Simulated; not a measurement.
## V_Rh in MgRh2O4 (Fd-3m), charge +1

How does the lattice of MgRh2O4 (Fd-3m) respond to V_Rh at charge +1, and which states lie at the filling edge? The model is a cell of 56 host atoms with 1 Rh taken out.

Program: an electronic-structure code. Level of theory: plane-wave PAW DFT, PBEsol; relaxation and single points of a defect supercell at fixed charge in a uniform background. Results are calculated unless marked as measured.

### 1. Starting point

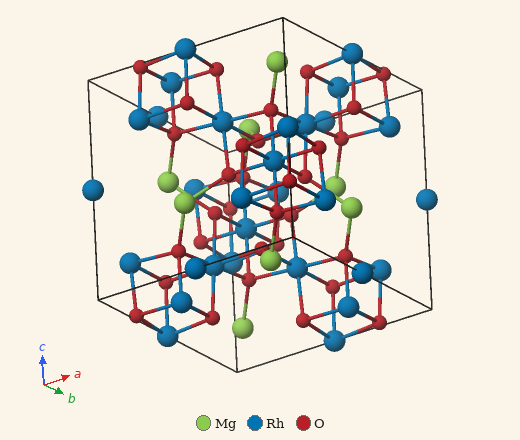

The starting structure, seen from a free direction (magnesium green, rhodium blue, oxygen red). Bonds to atoms that aren't drawn are left out. Some periodic images of atoms are drawn too.

The cell holds 55 atoms: 8 Mg, 15 Rh and 32 O. Cell: a = 8.527 Å, b = 8.527 Å, c = 8.527 Å, α = 90.0°, β = 90.0°, γ = 90.0°. It derives from MgRh2O4 (space group Fd-3m). Nearest the centre at fractional (0.375, 0.125, 0.375): O41 at 2.04 Å, O44 at 2.04 Å, O54 at 2.04 Å, O36 at 2.04 Å, O28 at 2.04 Å, O32 at 2.04 Å, Rh10 at 3.01 Å, Rh16 at 3.01 Å. The cell carries charge +1.

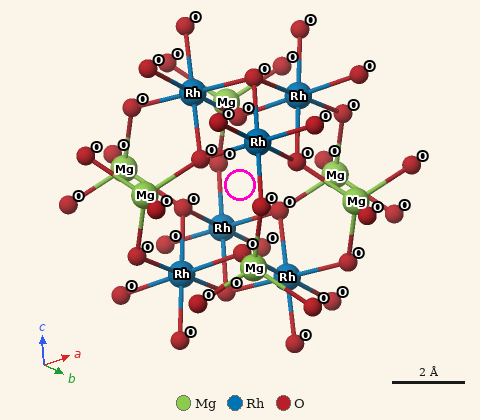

The atoms within 5 Å of the centre. A ring marks the centre wherever it is empty.

Screening for the image-charge correction: ε∞ = 7.23, ε0 = 10.77, computed on the host (DFPT, PBEsol).

The cell's shortest repeat is 8.5 Å.

Spin is on, and the cell's moment is fixed at 2 μB.

### 2. Relaxation, PBEsol

Each atom starts 0.05 Å or so off its site in a random direction: a symmetric start keeps its symmetry, and would miss off-centre moves and Jahn–Teller distortions. Forces are taken at the zone centre alone. The cell holds 1 electron fewer than the neutral one, with a uniform background that keeps it neutral on the whole. The moment is locked at 2 μB to get this spin state; other moments, where tried, are runs of their own.

Input file qp1_M2.relax/input.yaml:

```yaml
crystal:
  lattice:
    - [8.52662362, 0.0, 0.0]
    - [0.0, 8.52662362, 0.0]
    - [0.0, 0.0, 8.52662362]
  atoms:
    - { symbol: Mg, position: [0.25, 0.25, 0.75] }
    - { symbol: Mg, position: [0.25, 0.75, 0.25] }
    - { symbol: Mg, position: [0.75, 0.25, 0.25] }
    - { symbol: Mg, position: [0.75, 0.75, 0.75] }
    - { symbol: Mg, position: [0.0, 0.0, 0.5] }
    - { symbol: Mg, position: [0.0, 0.5, 0.0] }
    - { symbol: Mg, position: [0.5, 0.0, 0.0] }
    - { symbol: Mg, position: [0.5, 0.5, 0.5] }
    - { symbol: Rh, position: [0.375, 0.375, 0.125] }
    - { symbol: Rh, position: [0.375, 0.875, 0.625] }
    - { symbol: Rh, position: [0.875, 0.375, 0.625] }
    - { symbol: Rh, position: [0.875, 0.875, 0.125] }
    - { symbol: Rh, position: [0.375, 0.625, 0.875] }
    - { symbol: Rh, position: [0.875, 0.125, 0.875] }
    - { symbol: Rh, position: [0.875, 0.625, 0.375] }
    - { symbol: Rh, position: [0.125, 0.375, 0.375] }
    - { symbol: Rh, position: [0.125, 0.875, 0.875] }
    - { symbol: Rh, position: [0.625, 0.375, 0.875] }
    - { symbol: Rh, position: [0.625, 0.875, 0.375] }
    - { symbol: Rh, position: [0.125, 0.125, 0.125] }
    - { symbol: Rh, position: [0.125, 0.625, 0.625] }
    - { symbol: Rh, position: [0.625, 0.125, 0.625] }
    - { symbol: Rh, position: [0.625, 0.625, 0.125] }
    - { symbol: O, position: [0.11403531, 0.38596469, 0.61403531] }
    - { symbol: O, position: [0.11403531, 0.88596469, 0.11403531] }
    - { symbol: O, position: [0.61403531, 0.38596469, 0.11403531] }
    - { symbol: O, position: [0.61403531, 0.88596469, 0.61403531] }
    - { symbol: O, position: [0.13596469, 0.13596469, 0.36403531] }
    - { symbol: O, position: [0.13596469, 0.63596469, 0.86403531] }
    - { symbol: O, position: [0.63596469, 0.13596469, 0.86403531] }
    - { symbol: O, position: [0.63596469, 0.63596469, 0.36403531] }
    - { symbol: O, position: [0.36403531, 0.36403531, 0.36403531] }
    - { symbol: O, position: [0.36403531, 0.86403531, 0.86403531] }
    - { symbol: O, position: [0.86403531, 0.36403531, 0.86403531] }
    - { symbol: O, position: [0.86403531, 0.86403531, 0.36403531] }
    - { symbol: O, position: [0.36403531, 0.13596469, 0.13596469] }
    - { symbol: O, position: [0.36403531, 0.63596469, 0.63596469] }
    - { symbol: O, position: [0.86403531, 0.13596469, 0.63596469] }
    - { symbol: O, position: [0.86403531, 0.63596469, 0.13596469] }
    - { symbol: O, position: [0.38596469, 0.38596469, 0.88596469] }
    - { symbol: O, position: [0.38596469, 0.88596469, 0.38596469] }
    - { symbol: O, position: [0.88596469, 0.38596469, 0.38596469] }
    - { symbol: O, position: [0.88596469, 0.88596469, 0.88596469] }
    - { symbol: O, position: [0.38596469, 0.11403531, 0.61403531] }
    - { symbol: O, position: [0.38596469, 0.61403531, 0.11403531] }
    - { symbol: O, position: [0.88596469, 0.11403531, 0.11403531] }
    - { symbol: O, position: [0.88596469, 0.61403531, 0.61403531] }
    - { symbol: O, position: [0.13596469, 0.36403531, 0.13596469] }
    - { symbol: O, position: [0.13596469, 0.86403531, 0.63596469] }
    - { symbol: O, position: [0.63596469, 0.36403531, 0.63596469] }
    - { symbol: O, position: [0.63596469, 0.86403531, 0.13596469] }
    - { symbol: O, position: [0.11403531, 0.11403531, 0.88596469] }
    - { symbol: O, position: [0.11403531, 0.61403531, 0.38596469] }
    - { symbol: O, position: [0.61403531, 0.11403531, 0.38596469] }
    - { symbol: O, position: [0.61403531, 0.61403531, 0.88596469] }
  host:
    repeats: [1, 1, 1]
    atoms:
      - { symbol: Mg, position: [0.25, 0.25, 0.75] }
      - { symbol: Mg, position: [0.25, 0.75, 0.25] }
      # ... 54 more atoms of the perfect host
total_charge: 1
basis:
  ecutwfc: 420
  xc_grid: 2
hamiltonian:
  xc: pbesol
kpoints:
  mp_grid: { grid: [1, 1, 1] }
magnetization:
  spin_polarized: true
  initial_magnetization: 2
  spin_locking: { lock_magnetization: hard }
scf:
  occupations: { method: fixed }
  max_iter: 60
output:
  forces: true
  charged_corrections:
    epsilon: 7.23
    static_epsilon: 10.77
    defect_position: [0.375, 0.125, 0.375]
relax:
  f_tol: 0.02
  max_steps: 80
  random_displacement: { amplitude: 0.05, seed: 7332 }
checkpoint:
  write: "../qp1_M2.relax.run"
  compress: false
  write_wavefunctions: true
  write_every: 100000
```

The run is started by

```bash
dft run input.yaml --threads 4 --pin off --max-ram 6594MiB --backend cpu --events-out ev --progress --plain --runs-dir out
```

Numbers of over 12 decimals in the logs are rounded to 6 here.

Output:

```text
[... repeated set-up lines and file paths are left out, and long positions are rounded to six places ...]
Engine: dft, aarch64-unknown-linux-gnu
Pseudopotentials: kind: paw
Pseudopotential: Mg, paw, valence charge 10, recommended cutoff 420 eV (normal), Mg.paw
Pseudopotential: Rh, paw, valence charge 17, recommended cutoff 420 eV (normal), Rh.paw
Pseudopotential: O, paw, valence charge 6, recommended cutoff 420 eV (normal), O.paw
Functional definition: PBEsol
  exchange = pbesol_x
  correlation = pbesol_c
Crystal: 55 atoms, lattice volume = 619.914 Å³
Basis set: ecut = 420 eV, 12149 PW (Γ), exchange–correlation on 120×120×120 points (8 copies of the dense FFT grid, shifted against one another)
Bands: 319, of which v1, the nominal top of the filled ones, is band 263 counted from 1 (262 counted from 0)
Symmetry: 1 space group operations
k-points: 1
Non-local potential: Mg, projectors of the file, l = 0: 3, l = 1: 2, l = 2: 1
Non-local potential: Rh, projectors of the file, l = 0: 3, l = 1: 2, l = 2: 2, l = 3: 1
Non-local potential: O, projectors of the file, l = 0: 2, l = 1: 2, l = 2: 1
PAW form: soft (Blöchl's): semilocal exchange-correlation on the pseudo side does not see the compensation charge
PAW frozen core: Mg, regenerated for the run's functional, and the local potential with it (the file was generated under x = pbe(κ = 0.804, μ = 0.219515), c = pbe(β = 0.066725))
PAW frozen core: Rh, regenerated for the run's functional, and the local potential with it (the file was generated under x = pbe(κ = 0.804, μ = 0.219515), c = pbe(β = 0.066725))
PAW frozen core: O, regenerated for the run's functional, and the local potential with it (the file was generated under x = pbe(κ = 0.804, μ = 0.219515), c = pbe(β = 0.066725))
PAW one-centre angular grid: Mg, 110 points (default); XC on 64 Gauss nodes
PAW one-centre angular grid: Rh, 590 points (default); XC on 64 Gauss nodes
PAW one-centre angular grid: O, 110 points (default); XC on 64 Gauss nodes
Initial density: superposition of atomic densities (chi_scale 0.1, normalization cell, long waves kept (reshape's long-wave potential 0.29 eV rms))
Starting moments: Σ|m| = 2 μB on 55 of 55 sites
Initial wavefunctions: pseudopotential atomic-orbital guess
Functional: x = pbesol(κ = 0.804, μ = 0.123457), c = pbesol(β = 0.046)
SCF iter   1: F=—  HF=-128328.724662 eV  |F-HF|=—  |Δ(HF+E_count)|=         —  Δρ=6.85e-2 (↑6.62e-2 ↓6.85e-2)  dr2=3.85e1  dr2_m=4.85e-1  M=2.000 μB ∫|m|=2.116 μB  β_m=0.30  ethr=3.10e-3  ⟨swp⟩=5.0  Hψ=2146  notcnv=0  defer=104
preconditioner: auto → Resta (q_TF=auto, 2.655 Å⁻¹)  ε∞=7.7  [insulator: Δε(μ)=0.077 eV  Ē_g=10.625 eV  n_scr=178 (ndim 8)  ℏωp=27.6 eV  f_vac=0.003  ε∞_Penn≈7.7]
spin=Collinear: Resta preconditioning applied to the charge; magnetization (m = ρ↑ − ρ↓) channel mixes plain (no charge-response kernel on spin).
SCF iter   2: F=—  HF=-128324.660359 eV  |F-HF|=—  |Δ(HF+E_count)|=    4.06e0  Δρ=4.72e-2 (↑4.59e-2 ↓4.72e-2)  dr2=1.64e1  dr2_m=2.31e-1  M=2.000 μB ∫|m|=2.132 μB  β_m=0.46  ethr=3.10e-3  ⟨swp⟩=2.0  Hψ=713  notcnv=0  defer=103
SCF iter   3: F=—  HF=-128323.257180 eV  |F-HF|=—  |Δ(HF+E_count)|=    1.40e0  Δρ=3.27e-2 (↑2.75e-2 ↓3.27e-2)  dr2=1.84e1  dr2_m=2.97e-1  M=2.000 μB ∫|m|=2.105 μB  β_m=0.52  ethr=3.10e-3  ⟨swp⟩=2.5  Hψ=817  notcnv=0  defer=106
SCF iter   4: F=—  HF=-128322.372392 eV  |F-HF|=—  |Δ(HF+E_count)|=   8.85e-1  Δρ=1.93e-2 (↑1.18e-2 ↓1.93e-2)  dr2=8.54e0  dr2_m=2.09e-1  M=2.000 μB ∫|m|=2.107 μB  β_m=0.47  ethr=3.10e-3  ⟨swp⟩=2.0  Hψ=676  notcnv=0  defer=101
SCF iter   5: F=—  HF=-128322.087381 eV  |F-HF|=—  |Δ(HF+E_count)|=   2.85e-1  Δρ=1.48e-2 (↑6.54e-3 ↓1.48e-2)  dr2=4.51e0  dr2_m=1.56e-1  M=2.000 μB ∫|m|=2.150 μB  β_m=0.39  ethr=1.62e-3  ⟨swp⟩=2.0  Hψ=758  notcnv=0  defer=108
SCF iter   6: F=—  HF=-128321.870533 eV  |F-HF|=—  |Δ(HF+E_count)|=   2.17e-1  Δρ=9.50e-3 (↑3.29e-3 ↓9.50e-3)  dr2=1.15e0  dr2_m=1.10e-1  M=2.000 μB ∫|m|=2.107 μB  β_m=0.44  ethr=8.58e-4  ⟨swp⟩=2.0  Hψ=547  notcnv=0  defer=106
SCF iter   7: F=—  HF=-128321.875595 eV  |F-HF|=—  |Δ(HF+E_count)|=   5.06e-3  Δρ=6.62e-3 (↑2.81e-3 ↓6.62e-3)  dr2=5.85e-1  dr2_m=4.52e-2  M=2.000 μB ∫|m|=2.143 μB  β_m=0.46  ethr=2.19e-4  ⟨swp⟩=2.0  Hψ=627  notcnv=0  defer=108
SCF iter   8: F=—  HF=-128321.885902 eV  |F-HF|=—  |Δ(HF+E_count)|=   1.03e-2  Δρ=5.08e-3 (↑2.46e-3 ↓5.08e-3)  dr2=4.00e-1  dr2_m=2.37e-2  M=2.000 μB ∫|m|=2.132 μB  β_m=0.44  ethr=1.11e-4  ⟨swp⟩=2.0  Hψ=546  notcnv=0  defer=108
SCF iter   9: F=—  HF=-128321.889203 eV  |F-HF|=—  |Δ(HF+E_count)|=   3.30e-3  Δρ=3.27e-3 (↑1.36e-3 ↓3.27e-3)  dr2=1.41e-1  dr2_m=1.22e-2  M=2.000 μB ∫|m|=2.144 μB  β_m=0.45  ethr=7.61e-5  ⟨swp⟩=2.0  Hψ=546  notcnv=0  defer=108
SCF iter  10: F=—  HF=-128321.902762 eV  |F-HF|=—  |Δ(HF+E_count)|=   1.36e-2  Δρ=2.79e-3 (↑1.19e-3 ↓2.79e-3)  dr2=1.08e-1  dr2_m=8.16e-3  M=2.000 μB ∫|m|=2.149 μB  β_m=0.39  ethr=2.69e-5  ⟨swp⟩=2.0  Hψ=770  notcnv=0  defer=108
SCF iter  11: F=—  HF=-128321.904172 eV  |F-HF|=—  |Δ(HF+E_count)|=   1.41e-3  Δρ=1.12e-3 (↑5.85e-4 ↓1.12e-3)  dr2=1.45e-2  dr2_m=1.58e-3  M=2.000 μB ∫|m|=2.149 μB  β_m=0.40  ethr=2.06e-5  ⟨swp⟩=2.0  Hψ=546  notcnv=0  defer=108
SCF iter  12: F=—  HF=-128321.906947 eV  |F-HF|=—  |Δ(HF+E_count)|=   2.77e-3  Δρ=8.25e-4 (↑3.62e-4 ↓8.25e-4)  dr2=6.04e-3  dr2_m=9.86e-4  M=2.000 μB ∫|m|=2.153 μB  β_m=0.44  ethr=2.76e-6  ⟨swp⟩=2.0  Hψ=772  notcnv=0  defer=108
SCF iter  13: F=—  HF=-128321.908271 eV  |F-HF|=—  |Δ(HF+E_count)|=   1.32e-3  Δρ=1.20e-3 (↑2.39e-4 ↓1.20e-3)  dr2=1.13e-2  dr2_m=1.75e-3  M=2.000 μB ∫|m|=2.150 μB  β_m=0.36  ethr=1.15e-6  ⟨swp⟩=2.0  Hψ=854  notcnv=0  defer=107
SCF iter  14: F=—  HF=-128321.908419 eV  |F-HF|=—  |Δ(HF+E_count)|=   1.49e-4  Δρ=4.18e-4 (↑1.61e-4 ↓4.18e-4)  dr2=1.87e-3  dr2_m=2.48e-4  M=2.000 μB ∫|m|=2.155 μB  β_m=0.38  ethr=1.15e-6  ⟨swp⟩=1.0  Hψ=542  notcnv=0  defer=107
SCF iter  15: F=—  HF=-128321.908644 eV  |F-HF|=—  |Δ(HF+E_count)|=   2.25e-4  Δρ=4.62e-4 (↑1.33e-4 ↓4.62e-4)  dr2=1.78e-3  dr2_m=3.20e-4  M=2.000 μB ∫|m|=2.155 μB  β_m=0.39  ethr=3.55e-7  ⟨swp⟩=1.5  Hψ=543  notcnv=0  defer=107
SCF iter  16: F=—  HF=-128321.908746 eV  |F-HF|=—  |Δ(HF+E_count)|=   1.02e-4  Δρ=1.35e-4 (↑6.36e-5 ↓1.35e-4)  dr2=1.88e-4  dr2_m=3.28e-5  M=2.000 μB ∫|m|=2.158 μB  β_m=0.42  ethr=3.38e-7  ⟨swp⟩=1.0  Hψ=542  notcnv=0  defer=107
SCF iter  17: F=—  HF=-128321.908778 eV  |F-HF|=—  |Δ(HF+E_count)|=   3.14e-5  Δρ=2.03e-4 (↑6.97e-5 ↓2.03e-4)  dr2=3.74e-4  dr2_m=6.84e-5  M=2.000 μB ∫|m|=2.157 μB  β_m=0.42  ethr=3.58e-8  ⟨swp⟩=2.0  Hψ=764  notcnv=0  defer=107
[...]
SCF iter   3: F=—  HF=-128324.796529 eV  |F-HF|=—  |Δ(HF+E_count)|=   1.94e-5  Δρ=1.59e-4 (↑9.30e-5 ↓1.59e-4)  dr2=1.26e-4  dr2_m=2.91e-5  M=2.000 μB ∫|m|=2.160 μB  β_m=0.49  ethr=3.03e-8  ⟨swp⟩=2.0  Hψ=860  notcnv=0  defer=96
SCF iter   4: F=—  HF=-128324.796507 eV  |F-HF|=—  |Δ(HF+E_count)|=   2.20e-5  Δρ=5.54e-5 (↑3.15e-5 ↓5.54e-5)  dr2=4.42e-5  dr2_m=2.52e-6  M=2.000 μB ∫|m|=2.160 μB  β_m=0.42  ethr=2.39e-8  ⟨swp⟩=2.0  Hψ=886  notcnv=0  defer=96
SCF iter   5: F=—  HF=-128324.795894 eV  |F-HF|=—  |Δ(HF+E_count)|=   6.14e-4  Δρ=1.43e-5 (↑1.21e-5 ↓1.43e-5)  dr2=2.34e-6  dr2_m=1.98e-7  M=2.000 μB ∫|m|=2.160 μB  β_m=0.53  ethr=8.41e-9  ⟨swp⟩=2.5  Hψ=801  notcnv=0  defer=96
SCF iter   6: F=—  HF=-128324.795894 eV  |F-HF|=—  |Δ(HF+E_count)|=   4.32e-8  Δρ=7.99e-6 (↑6.76e-6 ↓7.99e-6)  dr2=1.24e-6  dr2_m=4.39e-8  M=2.000 μB ∫|m|=2.160 μB  β_m=0.53  ethr=4.45e-10  ⟨swp⟩=2.0  Hψ=815  notcnv=0  defer=96
SCF iter   7: F=—  HF=-128324.795894 eV  |F-HF|=—  |Δ(HF+E_count)|=   4.90e-8  Δρ=3.86e-6 (↑3.00e-6 ↓3.86e-6)  dr2=2.37e-7  dr2_m=1.46e-8  M=2.000 μB ∫|m|=2.160 μB  β_m=0.55  ethr=2.36e-10  ⟨swp⟩=2.0  Hψ=792  notcnv=0  defer=96
iter 8 did not close the SCF: its close was put off for a magnetic moment that had not settled (scf_convergence_deferred on its scf_iter line)
SCF iter   8: F=-128324.795894 eV  HF=-128324.795894 eV  |F-HF|=3.64e-8  |Δ(HF+E_count)|=  3.06e-10  Δρ=2.09e-6 (↑1.66e-6 ↓2.09e-6)  dr2=8.09e-8  dr2_m=3.44e-9  M=2.000 μB ∫|m|=2.160 μB  β_m=0.63  ethr=1.90e-11  ⟨swp⟩=3.0  Hψ=1556  notcnv=0
iter 9 did not close the SCF: its close was put off for a magnetic moment that had not settled (scf_convergence_deferred on its scf_iter line)
SCF iter   9: F=-128324.795894 eV  HF=-128324.795894 eV  |F-HF|=7.51e-8  |Δ(HF+E_count)|=   1.19e-8  Δρ=1.96e-6 (↑1.43e-6 ↓1.96e-6)  dr2=9.06e-8  dr2_m=1.96e-9  M=2.000 μB ∫|m|=2.160 μB  β_m=0.50  ethr=1.54e-11  ⟨swp⟩=2.0  Hψ=1469  notcnv=0
iter 10 did not close the SCF: its close was put off for a magnetic moment that had not settled (scf_convergence_deferred on its scf_iter line)
SCF iter  10: F=-128324.795894 eV  HF=-128324.795894 eV  |F-HF|=5.62e-9  |Δ(HF+E_count)|=   5.94e-9  Δρ=9.35e-7 (↑5.63e-7 ↓9.35e-7)  dr2=1.30e-8  dr2_m=8.29e-10  M=2.000 μB ∫|m|=2.160 μB  β_m=0.48  ethr=1.54e-11  ⟨swp⟩=2.0  Hψ=1455  notcnv=0
SCF iter  11: F=-128324.795894 eV  HF=-128324.795894 eV  |F-HF|=1.47e-9  |Δ(HF+E_count)|=   1.21e-9  Δρ=4.15e-7 (↑3.35e-7 ↓4.15e-7)  dr2=3.42e-9  dr2_m=1.63e-10  M=2.000 μB ∫|m|=2.160 μB  ethr=2.47e-12  ⟨swp⟩=1.0  Hψ=1446  notcnv=0
SCF 12 converged in 11 iterations: F = -128324.795894 eV  dr2 = 3.42e-9
relax step  12: F+E_penalty+E_count = -128324.79589357 eV  Δ(F+E_penalty+E_count) = -2.482e-5 eV  max|allowed force component| = 4.381e-3 eV/Å  Δτ_max = 0.0017 Å  (11 SCF iters, accepted)
NSCF: frozen V_eff on 1 k-points
the band table was solved once a step of the walk had ended and its energy, with any forces and stress, was formed, with the checks that follow a solve (2472 applications of the Hamiltonian). They found nothing against the state; [...]
SCF converged after 11 iterations
Stability checked in part: among states of this total moment the steps that led to this state did not find it unstable. No probe was made; neither looks for a lower state of another moment (fixed_total_moment; see scf.lower_state_search)
Magnetization: 2.0000 μB (264.0000 up, 262.0000 down)
Absolute magnetization: 2.1058 μB (∫|ρ↑−ρ↓|, with the PAW one-centre terms)
Spin contamination: 0.0020 ħ² per cell (⟨S²⟩ above its minimum at these occupations)
Per-site moments (μB) at R_I (Å): [(0.000100401, 0.810407), (0.000459366, 0.815702), (0.000459082, 0.815741), [... 52 left out ...]
Free energy (F): -128324.795894 eV
Harris-Foulkes:  -128324.795894 eV  (|F-HF|=1.47e-9)
Internal energy: -128324.795894 eV  (E = F + TS)
E sigma→0 (E₀):  -128324.795894 eV
Fermi energy:    11.419436 (↑ 11.419436, ↓ 11.363752) eV
--- Per-component energies (eV) ---
  E_band       = -6001.163897
  E_kinetic    = 14768.421571
  E_local      = -59577.394338  (includes V_loc(G=0)·N_el)
  E_nonlocal   = 7671.954155
  E_hartree    = 21986.358329
  E_xc         = -5838.902045
  E_vxc        = -7418.449482  (∫ρ·V_xc dr)
  E_paw        = -59976.896259  (= ΣΔE_a)
  E_vpaw       = -5418.507834  (= ΣTr[D̂ρ^β])
  E_aug_tail   = 0.095370  (compensation charges beyond the density's cutoff)
  E_ewald      = -47364.175782
  E_core_change = 5.743107  (= ΣΔE_core)
  E_smearing   = -0.000000  (= −TS)
  E_closure    = 0.000000  (closes the sum)
  E_deformation_potential = 18.072507  (in the stress; not in F)
  Σ components = -128324.795894   (vs F -128324.795894, Δ=0.00e0)
--- Forces (eV/Å), atoms counted from 1 ---
  atom   1  Mg    -0.00102824     0.00040725     0.00032983
  atom   2  Mg     0.00023571     0.00035843     0.00032615
  [... 7 atoms left out ...]
  atom  10  Rh     0.00146905    -0.00018314    -0.00043797
  [... 5 atoms left out ...]
  atom  16  Rh    -0.00028270     0.00026613     0.00156973
  [... 2 atoms left out ...]
  atom  19  Rh    -0.00165582     0.00114772     0.00438076
  atom  20  Rh    -0.00024301    -0.00039841     0.00058861
  [... 7 atoms left out ...]
  atom  28  O     -0.00063831     0.00078323    -0.00080537
  [... 3 atoms left out ...]
  atom  32  O     -0.00033192    -0.00013262     0.00050804
  [... 3 atoms left out ...]
  atom  36  O     -0.00016530    -0.00081747     0.00022226
  [... 4 atoms left out ...]
  atom  41  O     -0.00059391    -0.00016474    -0.00112359
  [... 2 atoms left out ...]
  atom  44  O      0.00045825    -0.00019579     0.00013999
  [... 9 atoms left out ...]
  atom  54  O     -0.00007895     0.00037098    -0.00085078
  [... 1 atom left out ...]
  max |Σ_I F_I| component: 4.93e-6 eV/Å
--- Charged-cell corrections in eV (Makov–Payne, q = +1.000 e, ε = 10.770) ---
  F (periodic)     = -128324.795894  (uncorrected; the corrections below are reported, never added to it)
  E_corr1          = +0.222451  (monopole, q²α_M/2εL)
  F Makov-Payne    = -128324.573443  (F + E_corr1; no measured alignment; for a localised charge, not one spread in a band: unchecked)
  no potential alignment in this run, which stands beside a crystal: run the host's input off dft write-host-input, and read the two finished runs by dft place-levels (neither reads a slab, a wire or a sheet, whose cell leaves a vacuum)
--- Band table (eV) ---
  k-point 0 ↑: bands = ["-67.6193", "-67.6136", "-67.6033", "-67.5952", [... 311 left out ...] "19.7128", "19.7216", "19.8274", "19.8299"]
  k-point 0 ↓: bands = ["-67.5216", "-67.5158", "-67.5121", "-67.5030", [... 311 left out ...] "19.7336", "19.7409", "19.8437", "19.8480"]
--- Relaxed structure (12 steps of the walk, 12 accepted, 0 SCFs on fresh bases) ---
  F+E_penalty+E_count = -128324.79589357 eV   max|allowed force component| = 4.381e-3 eV/Å
  atoms:
    - { symbol: Mg, position: [0.254223, 0.246087, 0.751445] }
    - { symbol: Mg, position: [0.253481, 0.747900, 0.253009] }
    [... 7 atoms left out ...]
    - { symbol: Rh, position: [0.375562, 0.876693, 0.623455] }
    [... 5 atoms left out ...]
    - { symbol: Rh, position: [0.127812, 0.372463, 0.374666] }
    [... 2 atoms left out ...]
    - { symbol: Rh, position: [0.622560, 0.877690, 0.375578] }
    - { symbol: Rh, position: [0.127917, 0.125015, 0.127399] }
    [... 7 atoms left out ...]
    - { symbol: O, position: [0.111746, 0.145693, 0.353907] }
    [... 3 atoms left out ...]
    - { symbol: O, position: [0.354569, 0.388536, 0.353906] }
    [... 3 atoms left out ...]
    - { symbol: O, position: [0.354561, 0.145669, 0.111241] }
    [... 4 atoms left out ...]
    - { symbol: O, position: [0.396095, 0.861065, 0.396674] }
    [... 2 atoms left out ...]
    - { symbol: O, position: [0.396706, 0.103560, 0.639760] }
    [... 9 atoms left out ...]
    - { symbol: O, position: [0.639181, 0.104163, 0.396697] }
    [... 1 atom left out ...]
```

Run time: 2.2 min. Hardware: 4 threads of Arm Neoverse V2, shared host; peak memory 1.5 GiB; 8.5 min of CPU time.

[end of part 1 of 2]

[Logs are printed without paths, hosts, clocks, repeated set-up lines and the standing remarks that a program may print on its own settings, such as how far it seeks lower states.]

[Hosts, paths, dates, database ids (printed as entryN), source tags and the programs' standing remarks are cut or masked in the printed files.]

[A defect's name tells the site on which it was built; relaxed atoms can leave that site.]

[For some hosts the program warned that the k-mesh of the response run may be too coarse for force constants and the static dielectric constant; such warnings are not shown here.]
